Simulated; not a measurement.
**Se_H-Au_Be (+1) in a 72-atom cell of BeH2 (Ibam)**

Wanted: the geometry of Se_H-Au_Be at charge +1 in BeH2 (Ibam), and the states that it brings. We take a cell of 72 host atoms with 1 H and 1 Be taken out and 1 Se and 1 Au put in.

Main program and level: unnamed code; plane-wave PAW DFT, PBEsol; relaxation and single points of a defect supercell at fixed charge in a uniform background.

### 1. The structure

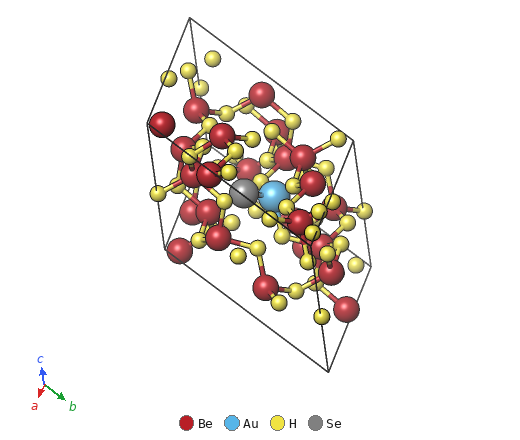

Start, viewed slightly off an axis; beryllium red, gold blue, hydrogen yellow, selenium grey. Bonds to atoms that aren't drawn are left out. Some periodic images of atoms are drawn too.

The cell holds 72 atoms: 23 Be, 1 Au, 47 H and 1 Se. Cell: a = 11.555 Å, b = 8.530 Å, c = 9.625 Å, α = 78.8°, β = 46.4°, γ = 54.8°. It derives from BeH2 (space group Ibam). Nearest the centre at fractional (0.466, 0.534, 0.278): Au14 at 0.72 Å, Se55 at 0.72 Å, H70 at 1.79 Å, H66 at 1.79 Å, H41 at 1.80 Å, Be23 at 1.88 Å, H43 at 2.34 Å, Be21 at 2.40 Å. The cell carries charge +1.

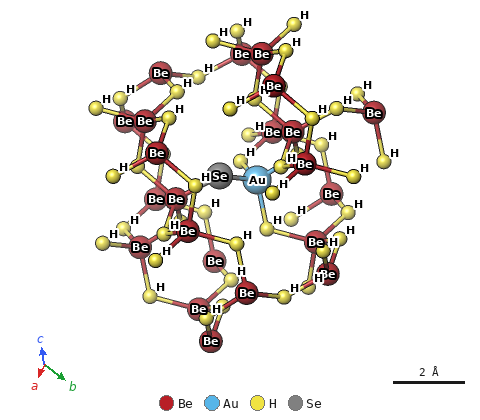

The atoms within 5 Å of the centre.

The host's dielectric constants go in as inputs: (3.63, 3.74, 3.59) for the electrons alone, (4.37, 5.16, 5.26) with the ions, from a response run on this crystal (DFPT, PBEsol) at that run's own cell.

The cell's shortest repeat is 8.0 Å.

Spin is on, and the cell's moment is fixed at 1 μB.

### 2. Relaxing the atoms, PBEsol

Random displacements of about 0.05 Å break the site symmetry at the start, so that the relaxation can reach a distorted minimum if there is one. Forces are taken at one point at (¼, ¼, ¼). The cell holds 1 electron fewer than the neutral one, with a uniform background that keeps it neutral on the whole. The electron count is odd, so at least one spin is unpaired; this run locks the moment at 1 μB.

qp1_M1.relax/input.yaml

```yaml
crystal:
  lattice:
    - [0.0, 8.75735955, 7.53777216]
    - [3.99332615, 0.0, 7.53777216]
    - [3.99332615, 8.75735955, 0.0]
  atoms:
    - { symbol: Be, position: [0.125, 0.625, 0.375] }
    - { symbol: Be, position: [0.375, 0.875, 0.625] }
    - { symbol: Be, position: [0.625, 0.125, 0.875] }
    - { symbol: Be, position: [0.875, 0.375, 0.125] }
    - { symbol: Be, position: [0.125, 0.625, 0.875] }
    - { symbol: Be, position: [0.375, 0.875, 0.125] }
    - { symbol: Be, position: [0.625, 0.125, 0.375] }
    - { symbol: Be, position: [0.875, 0.375, 0.625] }
    - { symbol: Be, position: [0.02468412, 0.47531588, 0.64340939] }
    - { symbol: Be, position: [0.27468412, 0.72531588, 0.89340939] }
    - { symbol: Be, position: [0.52468412, 0.97531588, 0.14340939] }
    - { symbol: Be, position: [0.77468412, 0.22531588, 0.39340939] }
    - { symbol: Be, position: [0.14340939, 0.35659061, 0.02468412] }
    - { symbol: Be, position: [0.39340939, 0.60659061, 0.27468412] }
    - { symbol: Be, position: [0.64340939, 0.85659061, 0.52468412] }
    - { symbol: Be, position: [0.89340939, 0.10659061, 0.77468412] }
    - { symbol: Be, position: [0.10659061, 0.89340939, 0.22531588] }
    - { symbol: Be, position: [0.35659061, 0.14340939, 0.47531588] }
    - { symbol: Be, position: [0.60659061, 0.39340939, 0.72531588] }
    - { symbol: Be, position: [0.85659061, 0.64340939, 0.97531588] }
    - { symbol: Be, position: [0.22531588, 0.77468412, 0.60659061] }
    - { symbol: Be, position: [0.47531588, 0.02468412, 0.85659061] }
    - { symbol: Be, position: [0.72531588, 0.27468412, 0.10659061] }
    - { symbol: Be, position: [0.97531588, 0.52468412, 0.35659061] }
    - { symbol: H, position: [0.16190418, 0.99209117, 0.24854513] }
    - { symbol: H, position: [0.41190418, 0.24209117, 0.49854513] }
    - { symbol: H, position: [0.66190418, 0.49209117, 0.74854513] }
    - { symbol: H, position: [0.91190418, 0.74209117, 0.99854513] }
    - { symbol: H, position: [0.00790883, 0.83809582, 0.40254049] }
    - { symbol: H, position: [0.25790883, 0.08809582, 0.65254049] }
    - { symbol: H, position: [0.50790883, 0.33809582, 0.90254049] }
    - { symbol: H, position: [0.75790883, 0.58809582, 0.15254049] }
    - { symbol: H, position: [0.24854513, 0.59745951, 0.66190418] }
    - { symbol: H, position: [0.49854513, 0.84745951, 0.91190418] }
    - { symbol: H, position: [0.74854513, 0.09745951, 0.16190418] }
    - { symbol: H, position: [0.99854513, 0.34745951, 0.41190418] }
    - { symbol: H, position: [0.09745951, 0.74854513, 0.99209117] }
    - { symbol: H, position: [0.34745951, 0.99854513, 0.24209117] }
    - { symbol: H, position: [0.59745951, 0.24854513, 0.49209117] }
    - { symbol: H, position: [0.84745951, 0.49854513, 0.74209117] }
    - { symbol: H, position: [0.21958051, 0.78041949, 0.46069034] }
    - { symbol: H, position: [0.46958051, 0.03041949, 0.71069034] }
    - { symbol: H, position: [0.71958051, 0.28041949, 0.96069034] }
    - { symbol: H, position: [0.96958051, 0.53041949, 0.21069034] }
    - { symbol: H, position: [0.21069034, 0.28930966, 0.46958051] }
    - { symbol: H, position: [0.46069034, 0.53930966, 0.71958051] }
    - { symbol: H, position: [0.71069034, 0.78930966, 0.96958051] }
    - { symbol: H, position: [0.96069034, 0.03930966, 0.21958051] }
    - { symbol: H, position: [0.03041949, 0.46958051, 0.78930966] }
    - { symbol: H, position: [0.28041949, 0.71958051, 0.03930966] }
    - { symbol: H, position: [0.53041949, 0.96958051, 0.28930966] }
    - { symbol: H, position: [0.78041949, 0.21958051, 0.53930966] }
    - { symbol: H, position: [0.03930966, 0.96069034, 0.78041949] }
    - { symbol: H, position: [0.28930966, 0.21069034, 0.03041949] }
    - { symbol: H, position: [0.53930966, 0.46069034, 0.28041949] }
    - { symbol: H, position: [0.78930966, 0.71069034, 0.53041949] }
    - { symbol: H, position: [0.15254049, 0.50145487, 0.25790883] }
    - { symbol: H, position: [0.40254049, 0.75145487, 0.50790883] }
    - { symbol: H, position: [0.65254049, 0.00145487, 0.75790883] }
    - { symbol: H, position: [0.90254049, 0.25145487, 0.00790883] }
    - { symbol: H, position: [0.00145487, 0.65254049, 0.58809582] }
    - { symbol: H, position: [0.25145487, 0.90254049, 0.83809582] }
    - { symbol: H, position: [0.50145487, 0.15254049, 0.08809582] }
    - { symbol: H, position: [0.75145487, 0.40254049, 0.33809582] }
    - { symbol: H, position: [0.24209117, 0.41190418, 0.84745951] }
    - { symbol: H, position: [0.49209117, 0.66190418, 0.09745951] }
    - { symbol: H, position: [0.74209117, 0.91190418, 0.34745951] }
    - { symbol: H, position: [0.99209117, 0.16190418, 0.59745951] }
    - { symbol: H, position: [0.08809582, 0.25790883, 0.00145487] }
    - { symbol: H, position: [0.33809582, 0.50790883, 0.25145487] }
    - { symbol: H, position: [0.58809582, 0.75790883, 0.50145487] }
    - { symbol: H, position: [0.83809582, 0.00790883, 0.75145487] }
  supercell: [1, 1, 1]
  defects:
    - { substitution: { at: 54, symbol: Se } }
    - { substitution: { at: 13, symbol: Au } }
total_charge: 1
basis:
  ecutwfc: 420
  xc_grid: 2
hamiltonian:
  xc: pbesol
kpoints:
  mp_grid: { grid: [1, 1, 1], shift: [0.25, 0.25, 0.25] }
magnetization:
  spin_polarized: true
  initial_magnetization: 1
  spin_locking: { lock_magnetization: hard }
scf:
  occupations: { method: fixed }
  max_iter: 60
output:
  forces: true
  charged_corrections:
    epsilon: [3.63, 3.74, 3.59]
    static_epsilon: [4.37, 5.16, 5.26]
    defect_position: [0.46636, 0.53364, 0.277552]
relax:
  f_tol: 0.02
  max_steps: 80
  random_displacement: { amplitude: 0.05, seed: 837 }
checkpoint:
  write: "../qp1_M1.relax.run"
  compress: false
  write_wavefunctions: true
  write_every: 100000
```

Started as:

```bash
$ dft run input.yaml --threads 4 --pin off --max-ram 7536MiB --backend cpu --events-out ev --progress --plain --runs-dir out
```

Numbers of over 12 decimals in the logs are rounded to 6 here.

What it wrote:

```text
[... repeated set-up lines and file paths are left out, and long positions are rounded to six places ...]
Engine: dft, aarch64-unknown-linux-gnu
Pseudopotentials: kind: paw
Pseudopotential: Be, paw, valence charge 2, recommended cutoff 420 eV (normal), Be.paw
Pseudopotential: Au, paw, valence charge 19, recommended cutoff 420 eV (normal), Au.paw
Pseudopotential: H, paw, valence charge 1, recommended cutoff 420 eV (normal), H.paw
Pseudopotential: Se, paw, valence charge 16, recommended cutoff 420 eV (normal), Se.paw
Functional definition: PBEsol
  exchange = pbesol_x
  correlation = pbesol_c
Crystal: 72 atoms, lattice volume = 527.207 Å³
Basis set: ecut = 420 eV, 10305 PW (Γ), exchange–correlation on 160×120×144 points (8 copies of the dense FFT grid, shifted against one another)
Bands: 136, of which v1, the nominal top of the filled ones, is band 64 counted from 1 (63 counted from 0)
Symmetry: 1 space group operations
k-points: 1
Non-local potential: Be, projectors of the file, l = 0: 2, l = 1: 2, l = 2: 1
Non-local potential: Au, projectors of the file, l = 0: 3, l = 1: 2, l = 2: 2, l = 3: 1
Non-local potential: H, projectors of the file, l = 0: 2, l = 1: 1
Non-local potential: Se, projectors of the file, l = 0: 2, l = 1: 2, l = 2: 3, l = 3: 1
PAW form: soft (Blöchl's): semilocal exchange-correlation on the pseudo side does not see the compensation charge
PAW frozen core: Be, regenerated for the run's functional, and the local potential with it (the file was generated under x = pbe(κ = 0.804, μ = 0.219515), c = pbe(β = 0.066725))
PAW frozen core: Au, regenerated for the run's functional, and the local potential with it (the file was generated under x = pbe(κ = 0.804, μ = 0.219515), c = pbe(β = 0.066725))
PAW frozen core: Se, regenerated for the run's functional, and the local potential with it (the file was generated under x = pbe(κ = 0.804, μ = 0.219515), c = pbe(β = 0.066725))
PAW one-centre angular grid: Be, 110 points (default); XC on 64 Gauss nodes
PAW one-centre angular grid: Au, 590 points (default); XC on 64 Gauss nodes
PAW one-centre angular grid: H, 110 points (default); XC on 64 Gauss nodes
PAW one-centre angular grid: Se, 590 points (default); XC on 64 Gauss nodes
Initial density: superposition of atomic densities (chi_scale 0.1, normalization cell, long waves kept (reshape's long-wave potential 0.68 eV rms))
Starting moments: Σ|m| = 1 μB on 72 of 72 sites
Initial wavefunctions: pseudopotential atomic-orbital guess
Functional: x = pbesol(κ = 0.804, μ = 0.123457), c = pbesol(β = 0.046)
SCF iter   1: F=—  HF=-21254.253718 eV  |F-HF|=—  |Δ(HF+E_count)|=         —  Δρ=6.87e-2 (↑6.77e-2 ↓6.87e-2)  dr2=2.43e2  dr2_m=9.67e-3  M=1.000 μB ∫|m|=1.004 μB  β_m=0.30  ethr=3.10e-3  ⟨swp⟩=6.0  Hψ=972  notcnv=0  defer=138
preconditioner: auto → Resta (q_TF=auto, 2.152 Å⁻¹)  ε∞=2.8  [insulator: Δε(μ)=0.075 eV  Ē_g=12.472 eV  n_scr=82 (ndim 8)  ℏωp=16.9 eV  f_vac=0.000  ε∞_Penn≈2.8]
spin=Collinear: Resta preconditioning applied to the charge; magnetization (m = ρ↑ − ρ↓) channel mixes plain (no charge-response kernel on spin).
SCF iter   2: F=—  HF=-21219.479618 eV  |F-HF|=—  |Δ(HF+E_count)|=    3.48e1  Δρ=3.34e-2 (↑3.34e-2 ↓3.32e-2)  dr2=2.24e1  dr2_m=5.69e-2  M=1.000 μB ∫|m|=1.016 μB  β_m=0.33  ethr=3.10e-3  ⟨swp⟩=4.0  Hψ=550  notcnv=0  defer=138
SCF iter   3: F=—  HF=-21214.605867 eV  |F-HF|=—  |Δ(HF+E_count)|=    4.87e0  Δρ=2.06e-2 (↑2.06e-2 ↓2.04e-2)  dr2=8.73e0  dr2_m=2.66e-2  M=1.000 μB ∫|m|=1.017 μB  β_m=0.55  ethr=3.10e-3  ⟨swp⟩=3.0  Hψ=404  notcnv=0  defer=138
SCF iter   4: F=—  HF=-21211.789395 eV  |F-HF|=—  |Δ(HF+E_count)|=    2.82e0  Δρ=2.42e-3 (↑2.42e-3 ↓2.39e-3)  dr2=1.41e-1  dr2_m=1.01e-3  M=1.000 μB ∫|m|=1.047 μB  β_m=0.60  ethr=3.10e-3  ⟨swp⟩=3.5  Hψ=429  notcnv=0  defer=140
SCF iter   5: F=—  HF=-21211.808487 eV  |F-HF|=—  |Δ(HF+E_count)|=   1.91e-2  Δρ=1.16e-3 (↑1.16e-3 ↓1.09e-3)  dr2=2.89e-2  dr2_m=3.42e-4  M=1.000 μB ∫|m|=1.060 μB  β_m=0.68  ethr=1.11e-4  ⟨swp⟩=3.0  Hψ=339  notcnv=0  defer=141
SCF iter   6: F=—  HF=-21211.821157 eV  |F-HF|=—  |Δ(HF+E_count)|=   1.27e-2  Δρ=4.02e-4 (↑3.16e-4 ↓4.02e-4)  dr2=2.79e-3  dr2_m=8.14e-5  M=1.000 μB ∫|m|=1.072 μB  β_m=0.70  ethr=2.28e-5  ⟨swp⟩=3.0  Hψ=265  notcnv=0  defer=141
SCF iter   7: F=—  HF=-21211.823295 eV  |F-HF|=—  |Δ(HF+E_count)|=   2.14e-3  Δρ=1.88e-4 (↑1.88e-4 ↓1.15e-4)  dr2=2.57e-4  dr2_m=6.07e-5  M=1.000 μB ∫|m|=1.081 μB  β_m=0.80  ethr=2.20e-6  ⟨swp⟩=2.0  Hψ=395  notcnv=0  defer=141
SCF iter   8: F=—  HF=-21211.823705 eV  |F-HF|=—  |Δ(HF+E_count)|=   4.10e-4  Δρ=1.32e-4 (↑4.86e-5 ↓1.32e-4)  dr2=5.62e-5  dr2_m=3.54e-5  M=1.000 μB ∫|m|=1.090 μB  β_m=0.84  ethr=2.02e-7  ⟨swp⟩=2.0  Hψ=249  notcnv=0  defer=141
SCF iter   9: F=—  HF=-21211.823787 eV  |F-HF|=—  |Δ(HF+E_count)|=   8.21e-5  Δρ=9.16e-5 (↑9.16e-5 ↓5.09e-5)  dr2=1.42e-5  dr2_m=2.37e-5  M=1.000 μB ∫|m|=1.097 μB  β_m=0.92  ethr=4.42e-8  ⟨swp⟩=2.0  Hψ=260  notcnv=0  defer=141
SCF iter  10: F=—  HF=-21211.823847 eV  |F-HF|=—  |Δ(HF+E_count)|=   5.95e-5  Δρ=5.61e-5 (↑4.78e-5 ↓5.61e-5)  dr2=3.84e-6  dr2_m=1.24e-5  M=1.000 μB ∫|m|=1.105 μB  β_m=0.96  ethr=7.87e-9  ⟨swp⟩=5.0  Hψ=711  notcnv=0
[...]
relax step  16: F+E_penalty+E_count = -21246.29561375 eV  Δ(F+E_penalty+E_count) = -8.418e-3 eV  max|allowed force component| = 5.586e-2 eV/Å  Δτ_max = 0.0434 Å  (6 SCF iters, dr2 threshold 8.04e-6 eV, accepted)
relax step  17: F+E_penalty+E_count = -21246.29807037 eV  Δ(F+E_penalty+E_count) = -2.457e-3 eV  max|allowed force component| = 1.914e-2 eV/Å  Δτ_max = 0.0135 Å  (7 SCF iters, accepted)
relax step  18: F+E_penalty+E_count = -21246.29911284 eV  Δ(F+E_penalty+E_count) = -1.042e-3 eV  max|allowed force component| = 2.225e-2 eV/Å  Δτ_max = 0.0205 Å  (7 SCF iters, accepted)
relax step  19: F+E_penalty+E_count = -21246.29992601 eV  Δ(F+E_penalty+E_count) = -8.132e-4 eV  max|allowed force component| = 1.551e-2 eV/Å  Δτ_max = 0.0257 Å  (8 SCF iters, accepted)
[...]
relax step  20: F+E_penalty+E_count = -21246.30049542 eV  Δ(F+E_penalty+E_count) = -5.694e-4 eV  max|allowed force component| = 1.197e-2 eV/Å  Δτ_max = 0.0313 Å  (8 SCF iters, accepted)
NSCF: frozen V_eff on 1 k-points
the band table was solved once a step of the walk had ended and its energy, with any forces and stress, was formed, with the checks that follow a solve (1731 applications of the Hamiltonian). They found nothing against the state; [...]
SCF converged after 8 iterations
Stability checked in part: among states of this total moment the steps that led to this state did not find it unstable. No probe was made; neither looks for a lower state of another moment (fixed_total_moment; see scf.lower_state_search)
Magnetization: 1.0000 μB (64.0000 up, 63.0000 down)
Absolute magnetization: 1.0936 μB (∫|ρ↑−ρ↓|, with the PAW one-centre terms)
Spin contamination: 0.0022 ħ² per cell (⟨S²⟩ above its minimum at these occupations)
Per-site moments (μB) at R_I (Å): [(0.00423664, 0.585326), (0.000782226, 0.581524), (6.751909710029574e-5, 0.585566), [... 69 left out ...]
Free energy (F): -21246.300495 eV
Harris-Foulkes:  -21246.300495 eV  (|F-HF|=2.84e-10)
Internal energy: -21246.300495 eV  (E = F + TS)
E sigma→0 (E₀):  -21246.300495 eV
Fermi energy:    1.727850 (↑ 1.727850, ↓ 1.435511) eV
--- Per-component energies (eV) ---
  E_band       = -1278.609191
  E_kinetic    = 1819.452803
  E_local      = -9473.830398  (includes V_loc(G=0)·N_el)
  E_nonlocal   = -341.421823
  E_hartree    = 4146.268928
  E_xc         = -1180.979255
  E_vxc        = -1372.012290  (∫ρ·V_xc dr)
  E_paw        = -12770.799856  (= ΣΔE_a)
  E_vpaw       = -203.275458  (= ΣTr[D̂ρ^β])
  E_aug_tail   = -0.058738  (compensation charges beyond the density's cutoff)
  E_ewald      = -3446.469306
  E_core_change = 1.537150  (= ΣΔE_core)
  E_smearing   = -0.000000  (= −TS)
  E_closure    = -0.000000  (closes the sum)
  E_deformation_potential = 10.215112  (in the stress; not in F)
  Σ components = -21246.300495   (vs F -21246.300495, Δ=0.00e0)
--- Forces (eV/Å), atoms counted from 1 ---
  atom   1  Be    -0.00000510     0.00442842     0.00087941
  atom   2  Be     0.00205015    -0.00342632    -0.00159766
  [... 11 atoms left out ...]
  atom  14  Au    -0.00470792     0.00118449     0.00507161
  [... 6 atoms left out ...]
  atom  21  Be     0.00549298    -0.00251601    -0.00456297
  [... 1 atom left out ...]
  atom  23  Be    -0.00006313    -0.00556315     0.00444040
  [... 9 atoms left out ...]
  atom  33  H     -0.00037640    -0.00304744     0.00880202
  [... 7 atoms left out ...]
  atom  41  H     -0.00733016    -0.00038922    -0.00201811
  [... 1 atom left out ...]
  atom  43  H      0.00126388     0.00574353    -0.00123295
  [... 11 atoms left out ...]
  atom  55  Se     0.00541031     0.00101972    -0.01196884
  [... 2 atoms left out ...]
  atom  58  H      0.00408927     0.00697864    -0.00183730
  [... 7 atoms left out ...]
  atom  66  H      0.00304080     0.00013342    -0.00240754
  [... 3 atoms left out ...]
  atom  70  H      0.00074215     0.00095734    -0.00031460
  [... 2 atoms left out ...]
  max |Σ_I F_I| component: 3.56e-5 eV/Å
--- Charged-cell corrections in eV (Makov–Payne, q = +1.000 e, ε = [4.370, 5.160, 5.260]) ---
  F (periodic)     = -21246.300495  (uncorrected; the corrections below are reported, never added to it)
  E_corr1          = +0.519439  (monopole, q²α_M/2ε̄L, of the cell on which ε is isotropic)
  F Makov-Payne    = -21245.781056  (F + E_corr1; no measured alignment; for a localised charge, not one spread in a band: unchecked)
  no potential alignment in this run, which stands beside a crystal: run the host's input off dft write-host-input, and read the two finished runs by dft place-levels (neither reads a slab, a wire or a sheet, whose cell leaves a vacuum)
--- Band table (eV) ---
  k-point 0 ↑: bands = ["-104.8381", "-56.3791", "-56.3112", "-55.9022", [... 128 left out ...] "13.4512", "13.5364", "13.7405", "13.8150"]
  k-point 0 ↓: bands = ["-104.8115", "-56.3480", "-56.2933", "-55.8581", [... 128 left out ...] "13.4817", "13.5566", "13.7747", "13.8454"]
--- Relaxed structure (20 steps of the walk, 19 accepted, 0 SCFs on fresh bases) ---
  F+E_penalty+E_count = -21246.30049542 eV   max|allowed force component| = 1.197e-2 eV/Å
  atoms:
    - { symbol: Be, position: [0.085730, 0.632889, 0.385792] }
    - { symbol: Be, position: [0.360333, 0.895032, 0.643360] }
    [... 11 atoms left out ...]
    - { symbol: Au, position: [0.315063, 0.720541, 0.292936] }
    [... 6 atoms left out ...]
    - { symbol: Be, position: [0.193310, 0.808488, 0.637386] }
    [... 1 atom left out ...]
    - { symbol: Be, position: [0.788147, 0.212813, 0.063246] }
    [... 9 atoms left out ...]
    - { symbol: H, position: [0.180034, 0.650130, 0.705382] }
    [... 7 atoms left out ...]
    - { symbol: H, position: [0.113390, 0.823423, 0.546782] }
    [... 1 atom left out ...]
    - { symbol: H, position: [0.718080, 0.292044, 0.967293] }
    [... 11 atoms left out ...]
    - { symbol: Se, position: [0.522431, 0.472565, 0.345931] }
    [... 2 atoms left out ...]
    - { symbol: H, position: [0.357696, 0.810723, 0.534094] }
    [... 7 atoms left out ...]
    - { symbol: H, position: [0.520898, 0.634406, 0.044878] }
    [... 3 atoms left out ...]
    - { symbol: H, position: [0.304951, 0.528271, 0.253413] }
    [... 2 atoms left out ...]
```

It took 2 min on 4 threads of Arm Neoverse V2, shared host; peak memory 1.2 GiB.

(Part 1 of 2 ends here.)

[Logs are printed without paths, hosts, clocks, repeated set-up lines and the standing remarks that a program may print on its own settings, such as how far it seeks lower states.]

[Hosts, paths, dates, database ids (printed as entryN), source tags and the programs' standing remarks are cut or masked in the printed files.]

[A defect's name tells the site on which it was built; relaxed atoms can leave that site.]

[For some hosts the program warned that the k-mesh of the response run may be too coarse for force constants and the static dielectric constant; such warnings are not shown here.]
